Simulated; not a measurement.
Single-point calculation of C$_{2}$H$_{3}$NSi

C$_{2}$H$_{3}$NSi, computed with RKS PBE-D4/def2-TZVPP.

The geometry comes from this level: PBE0-D4/def2-TZVP.

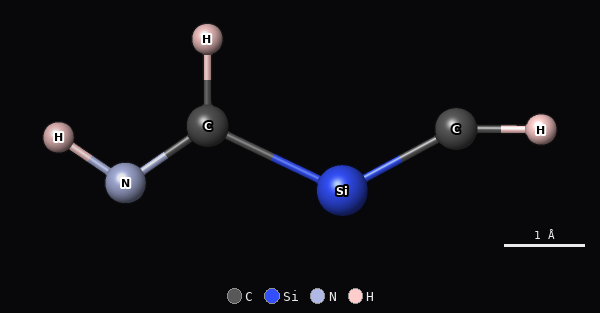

The structure (ball-and-stick view, seen at a tilt). Bond lengths as drawn: C–H 1.08 to 1.10 Å, C–N 1.26 Å, C–Si 1.64 to 1.89 Å and H–N 1.02 Å.

The input:
```yaml
crystal:
  periodic: [false, false, false]
  atoms:
    - {symbol: C, position_ang: [-2.100279, 0.448637, -0.675396]}
    - {symbol: Si, position_ang: [-0.677760, -0.261330, -1.067873]}
    - {symbol: N, position_ang: [1.808029, -1.163963, -0.327801]}
    - {symbol: C, position_ang: [0.761625, -0.600277, 0.103171]}
    - {symbol: H, position_ang: [-3.082790, 0.809468, -0.935918]}
    - {symbol: H, position_ang: [0.611338, -0.278073, 1.140328]}
    - {symbol: H, position_ang: [2.499480, -1.282431, 0.415641]}
basis:
  gaussian: {orbitals: def2-TZVPP}
hamiltonian: {xc: pbe, dispersion: d4}
```

Machine: 2 threads of Arm Neoverse V2, 23 GiB of memory available, shared host.

Command:
```bash
dft run in.yaml --threads 2 --pin off --events-out ev --progress --plain --max-ram 4352MiB
```

What the program printed:
```
Functional definition: PBE
  name "PBE"
  cite "Perdew, Burke & Ernzerhof, Phys. Rev. Lett. 77, 3865 (1996) doi:10.1103/PhysRevLett.77.3865"
  parent pbe
  parameter kappa = 0.804
  parameter beta = 0.06672455060314922
  exchange = pbe_x(kappa = kappa, mu = beta*pi^2/3)
  correlation = pbe_c(beta = beta)
980 factors; their error is unknown
mean field evaluation 1: about -11453.9737 eV, gradient 9.8e1 eV
mean field evaluation 2: about -11378.2577 eV, gradient 1.6e2 eV
mean field evaluation 4: about -11461.4531 eV, gradient 7.2e1 eV
mean field evaluation 8: about -11478.9428 eV, gradient 1.0e0 eV
mean field evaluation 16: about -11478.9197 eV, gradient 7.7e-3 eV
mean field -11478.91973455 eV, -421.8425195535 hartree, gradient 2.1e-5 eV, S^2 0.000000; 0 other end points of the search recorded, 0 dependent functions left out
reference -11478.91976994 eV, -421.8425208542 hartree; 18, 18 occupied and 159, 159 virtual orbitals, 980 factors
Total energy: -11479.05944529 eV, -421.8476538283 hartree
```

Summary:

| quantity | value |
| --- | --- |
| outcome | converged |
| total energy | −11479.0594 eV |
| mean-field energy | −11478.9198 eV |
| dispersion energy | −0.1397 eV |
| SCF solution under orbital rotations | stable |
| wall time | 1.7 s (CPU time 3.2 s) |
| peak memory | 0.17 GiB |
